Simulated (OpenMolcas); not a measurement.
# Rh³⁺ among point charges: CASSCF and CASPT2 levels and susceptibility

Aim: the splitting of the states of Rh³⁺ in the field of 8 point charges, its lowest levels with spin-orbit coupling and its magnetic susceptibility.

The numbers are computed with OpenMolcas 26.06 (state-averaged CASSCF and CASPT2, spin-orbit coupling by RASSI with atomic mean-field integrals), except any that are marked as measured or tabulated.

### Step 1. The system

- Species: Rh³⁺ (rhodium, Z = 45, 42 electrons)
- Basis: ANO-RCC-VDZP [6s5p3d1f], 43 functions
- Scalar Hamiltonian: DKH2, point nucleus
- Inactive shells: 1s 2s 2p 3s 3p 3d 4s 4p
- Active space: 6 electrons in 5 orbitals (4d)
- Some configurations of this space: 4d⁶
- Orbitals: optimised for each spin and parity, averaged over all roots

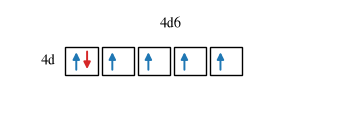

Outer shells as boxes.

The ion sits among 8 point charges of -1.2 e arranged as a cube (Oh), 2.02 Å from the ion.

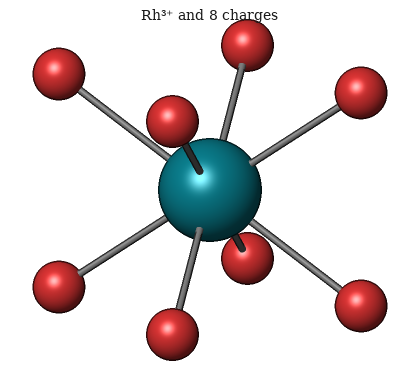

The ion and the point charges (red).

The work runs as a chain of OpenMolcas steps in one folder; each step below is one input file. Labels, J, g values, rates, χT and fits are worked out afterwards by a script from the matrices that RASSI stores. The input lists half of the charges; inversion (Group=XYZ) makes the rest.

### Step 2. GATEWAY and SEWARD: basis and integrals

File a.inp:

```
&GATEWAY
Coord
1

Rh 0.0 0.0 0.0
Basis=ANO-RCC-VDZP
Group=XYZ
NoMove
AngMom=0.0 0.0 0.0
AMFI
XField
4 Angstrom 0
1.166248 1.166248 1.166248 -1.200000
1.166248 1.166248 -1.166248 -1.200000
1.166248 -1.166248 1.166248 -1.200000
1.166248 -1.166248 -1.166248 -1.200000
&SEWARD
```

Started as:

```bash
$ OMP_NUM_THREADS=1 MOLCAS_MEM=1689 MOLCAS_PROJECT=a pymolcas a.inp > a.log
```

The log of the run:

```text
Basis set label: RH.ANO-RCC...6S5P3D1F.

      Electronic valence basis set:
      ------------------
      Associated Effective Charge  45.000000 au
      Associated Actual Charge     45.000000 au
      Nuclear Model: Point charge

      Shell  nPrim  nBasis  Cartesian Spherical Contaminant
         s      21       6        X
         p      18       5        X
         d      13       3                 X
         f       6       1                 X
                  Relativistic Douglas-Kroll-Hess integrals:
                    - DKH order of Hamiltonian: 2
                    - DKH order of Properties : 0
                  Atomic mean-field integrals
```

### Step 3. Reference wave functions, quintets of even parity, 5 roots

File a.inp:

```
&RASSCF
FileOrb=start.orb
Symmetry=1
Spin=5
nActEl=6 0 0
Inactive=9 9
Ras2=5 0
CIRoot=5 5 1
SDav=5
CIMx=300
Iter=120 100
PrWF=0.3
OrbListing=Nothing
MaxOrb=0
>>> COPY $Project.JobIph JOB001
```

Started as:

```bash
$ OMP_NUM_THREADS=1 MOLCAS_MEM=1689 MOLCAS_PROJECT=a pymolcas a.inp > a.log
```

start.orb holds the contracted functions of the basis, ordered by shell, or the orbitals of the step before.

The log of the run (excerpt; [...] marks lines left out):

```text
[...]
      Number of active orbitals                  5
[...]
      Spin quantum number                      2.0
[...]
      Active orbitals                            5   0
[...]
      Number of CSFs                             5
      Number of root(s) required                 5
[...]
      Convergence after  8 iterations
[...]
      Natural orbitals and occupation numbers for root  1
      sym 1:   1.000000   1.000000   2.000000   1.000000   1.000000
      Natural orbitals and occupation numbers for root  2
      sym 1:   2.000000   1.000000   1.000000   1.000000   1.000000
      Natural orbitals and occupation numbers for root  3
      sym 1:   1.000000   1.000000   1.000000   2.000000   1.000000
::    RASSCF root number  1 Total energy:  -4786.09067173
::    RASSCF root number  2 Total energy:  -4786.09067173
::    RASSCF root number  3 Total energy:  -4786.06670975
::    RASSCF root number  4 Total energy:  -4786.06670975
::    RASSCF root number  5 Total energy:  -4786.06670975
```

### Step 4. CASSCF: triplets of even parity, 45 roots

File a.inp:

```
&RASSCF
FileOrb=start.orb
Symmetry=1
Spin=3
nActEl=6 0 0
Inactive=9 9
Ras2=5 0
CIRoot=45 45 1
SDav=45
CIMx=300
Iter=120 100
PrWF=0.3
OrbListing=Nothing
MaxOrb=0
>>> COPY $Project.JobIph JOB002
```

The log of the run (excerpt; [...] marks lines left out):

```text
[...]
      Number of active orbitals                  5
[...]
      Spin quantum number                      1.0
[...]
      Active orbitals                            5   0
[...]
      Number of CSFs                            45
      Number of root(s) required                45
[...]
      Convergence after  7 iterations
[...]
      Natural orbitals and occupation numbers for root  1
      sym 1:   0.985554   0.207051   1.860624   1.020820   1.925952
      Natural orbitals and occupation numbers for root  2
      sym 1:   0.982342   1.023952   1.929741   0.208752   1.855213
      Natural orbitals and occupation numbers for root  3
      sym 1:   0.228698   0.998988   1.938719   1.002600   1.830995
::    RASSCF root number  1 Total energy:  -4786.01440238
::    RASSCF root number  2 Total energy:  -4786.01440238
::    RASSCF root number  3 Total energy:  -4786.01440238
[...]
::    RASSCF root number 27 Total energy:  -4785.95542302
::    RASSCF root number 28 Total energy:  -4785.95494564
::    RASSCF root number 29 Total energy:  -4785.95494564
::    RASSCF root number 30 Total energy:  -4785.95494564
```

### Step 5. Reference wave functions, singlets of even parity, 50 roots

File a.inp:

```
&RASSCF
FileOrb=start.orb
Symmetry=1
Spin=1
nActEl=6 0 0
Inactive=9 9
Ras2=5 0
CIRoot=50 50 1
SDav=50
CIMx=300
Iter=120 100
PrWF=0.3
OrbListing=Nothing
MaxOrb=0
>>> COPY $Project.JobIph JOB003
```

The log of the run (excerpt; [...] marks lines left out):

```text
[...]
      Number of active orbitals                  5
[...]
      Spin quantum number                      0.0
[...]
      Active orbitals                            5   0
[...]
      Number of CSFs                            50
      Number of root(s) required                50
[...]
      Convergence after  7 iterations
[...]
      Natural orbitals and occupation numbers for root  1
      sym 1:   0.263490   1.046204   1.832320   0.967900   1.890086
      Natural orbitals and occupation numbers for root  2
      sym 1:   1.005687   1.005209   1.885841   0.304034   1.799229
      Natural orbitals and occupation numbers for root  3
      sym 1:   0.967005   0.263513   1.890078   1.047056   1.832347
::    RASSCF root number  1 Total energy:  -4785.96956271
::    RASSCF root number  2 Total energy:  -4785.96956271
::    RASSCF root number  3 Total energy:  -4785.96956271
[...]
::    RASSCF root number 27 Total energy:  -4785.89948834
::    RASSCF root number 28 Total energy:  -4785.89504842
::    RASSCF root number 29 Total energy:  -4785.88453763
::    RASSCF root number 30 Total energy:  -4785.88453763
```

### Step 6. State interaction with spin-orbit coupling

File a.inp:

```
&RASSI
NrOfJobIphs=3 5 45 50
1 2 3 4 5
1 2 3 4 5 6 7 8 9 10 11 12 13 14 15 16 17 18 19 20 21 22 23 24 25 26 27
28 29 30 31 32 33 34 35 36 37 38 39 40 41 42 43 44 45
1 2 3 4 5 6 7 8 9 10 11 12 13 14 15 16 17 18 19 20 21 22 23 24 25 26 27
28 29 30 31 32 33 34 35 36 37 38 39 40 41 42 43 44 45 46 47 48 49 50
IphNames
JOB001
JOB002
JOB003
EJob
SpinOrbit
DIPRint=1.0
SOCoupling=1000.0
Subsets=2
Property=9
'ANGMOM' 1 'ANGMOM' 2 'ANGMOM' 3 'MLTPL  1' 1 'MLTPL  1' 2 'MLTPL  1' 3
'AMFI' 1 'AMFI' 2 'AMFI' 3
SOProperty=3
'ANGMOM' 1 'ANGMOM' 2 'ANGMOM' 3
```

The log of the run (excerpt; [...] marks lines left out):

```text
SPIN-FREE ENERGIES:
  (Shifted by EMIN (a.u.) =      -4786.0906717265)
 SF State       Relative EMIN(au)   Rel lowest level(eV)    D:o, cm**(-1)      L_eff
     1             0.0000000000        0.0000000000              0.0000         2.0
     2             0.0000000000        0.0000000000              0.0000         2.0
     3             0.0239619739        0.6520385272           5259.0454         2.0
     4             0.0239619739        0.6520385272           5259.0454         2.0
     5             0.0239619739        0.6520385272           5259.0454         2.0
     6             0.0762693442        2.0753945825          16739.1862         4.3
     7             0.0762693442        2.0753945825          16739.1862         4.3
     8             0.0762693442        2.0753945825          16739.1862         4.3
     9             0.0891861482        2.4268787267          19574.0970         4.9
    10             0.0891861482        2.4268787267          19574.0970         4.9
[...]
Eigenvalues of complex Hamiltonian:
   -----------------------------------
  (Shifted by EMIN (a.u.) =      -4786.0906717265)
 SO State       Relative EMIN(au)   Rel lowest level(eV)    D:o, cm**(-1)     J-value
     1            -0.0040094549        0.0000000000              0.0000         2.9
     2            -0.0034903258        0.0141262210            113.9357         1.7
     3            -0.0034903258        0.0141262210            113.9357         3.2
     4            -0.0034903258        0.0141262210            113.9357         3.3
     5            -0.0030259334        0.0267629822            215.8580         2.8
     6            -0.0030259334        0.0267629822            215.8580         2.6
     7            -0.0020194107        0.0541518596            436.7642         2.5
     8            -0.0020194107        0.0541518596            436.7642         2.5
     9            -0.0020194107        0.0541518596            436.7642         2.7
    10            -0.0008219414        0.0867366605            699.5783         2.4
    11             0.0176595858        0.5896446340           4755.8047         2.8
[...]
```

These steps: 24 s of run time, 1 thread of Intel Xeon Platinum 8488C (Sapphire Rapids), shared host.

Spin-free states, with their symmetry labels:

| state | degeneracy | E (cm-1) | free-ion L (%) |
| --- | --- | --- | --- |
| 5E | 2 | 0 | D (100) |
| 5T2 | 3 | 5259 | D (100) |
| 3T1 | 3 | 16739 | H (63) |
| 3E | 2 | 19574 | H (94) |
| 3T1 | 3 | 21084 | H (42) |
| 3T2 | 3 | 21344 | H (59) |
| 3A2 | 1 | 22905 | F (100) |
| 3A1 | 1 | 23904 | G (100) |
| 3T1 | 3 | 24702 | H (71) |
| 3T2 | 3 | 25694 | F (49) |
| 3E | 2 | 25934 | G (83) |
| 1T2 | 3 | 26580 | I (57) |
| 1E | 2 | 26827 | I (86) |
| 3T1 | 3 | 26882 | G (68) |
| 1A2 | 1 | 29334 | I (99) |
| 3T2 | 3 | 29684 | G (82) |
| 3T1 | 3 | 29788 | F (43) |
| 1A1 | 1 | 29873 | G (43) |
| 1T2 | 3 | 29884 | I (53) |
| 1T1 | 3 | 30867 | I (55) |
| 3E | 2 | 32771 | D (87) |
| 1T2 | 3 | 33782 | I (86) |
| 3T2 | 3 | 34106 | D (94) |
| 1E | 2 | 34150 | G (86) |

With spin-orbit coupling:

```
E (cm-1)  Degeneracy  Label  2S+1
     0.0           1     A1     5
   113.9           3     T1     5
   215.9           2      E     5
   436.8           3     T2     5
   699.6           1     A2     5
    4756           3     T2     5
    5613           3     T1     5
    5689           2      E     5
    6614           3     T2     5
    6750           3     T1     5
    6878           1     A1     5
   16586           3     T2     3
   16874           2      E     3
   17325           1     A1     3
   17390           3     T1     3
   19798           3     T2     3
   19967           3     T1     3
   20419           3     T2     3
   20613           2      E     3
   21242           2      E     3
   21256           1     A2     3
   21494           3     T2     3
   22266           3     T1     3
   22814           3     T1     3
```

The table of states holds 24 of 43 computed; the rest, higher up, is left out.

Powder χT (cm³ K/mol): 0.11 at 2 K, 0.27 at 5 K, 0.53 at 10 K, 1.07 at 20 K, 2.45 at 50 K, 3.41 at 100 K, 3.71 at 150 K, 3.83 at 200 K, 3.90 at 250 K, 3.94 at 300 K.

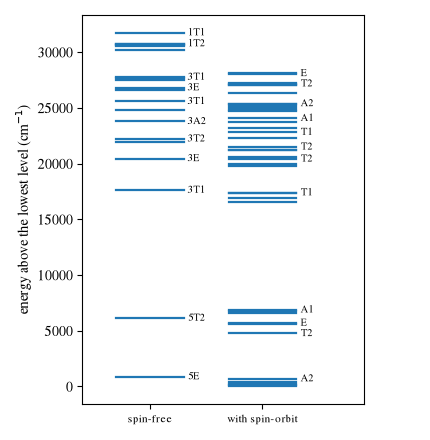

The states in the field without (left) and with (right) spin-orbit coupling.

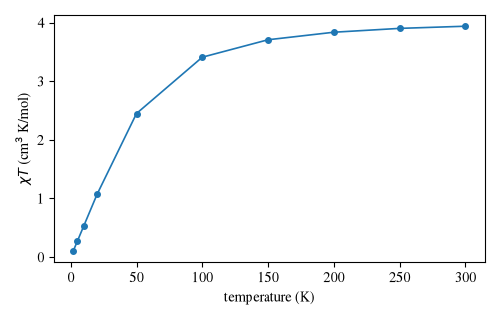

χT against temperature.

Orbitals of the lowest block (energies include the constant potential of the surroundings):

| shell | space | energy (hartree) | mean occupation | ⟨r²⟩ (bohr²) |
| --- | --- | --- | --- | --- |
| 1s | inactive | -856.2543 | 2.000 | 0.00140 |
| 2s | inactive | -126.1509 | 2.000 | 0.0236 |
| 2p | inactive | -112.7586 | 6.000 | 0.0187 |
| 3s | inactive | -22.8773 | 2.000 | 0.173 |
| 3p | inactive | -18.3467 | 6.000 | 0.175 |
| 3d | inactive | -11.0821 | 10.000 | 0.163 |
| 4s | inactive | -2.5306 | 2.000 | 1.09 |
| 4p | inactive | -1.1369 | 6.000 | 1.31 |
| 4d | RAS2 |  | 6.000 | 2.27 |

[end of part 1 of 2]
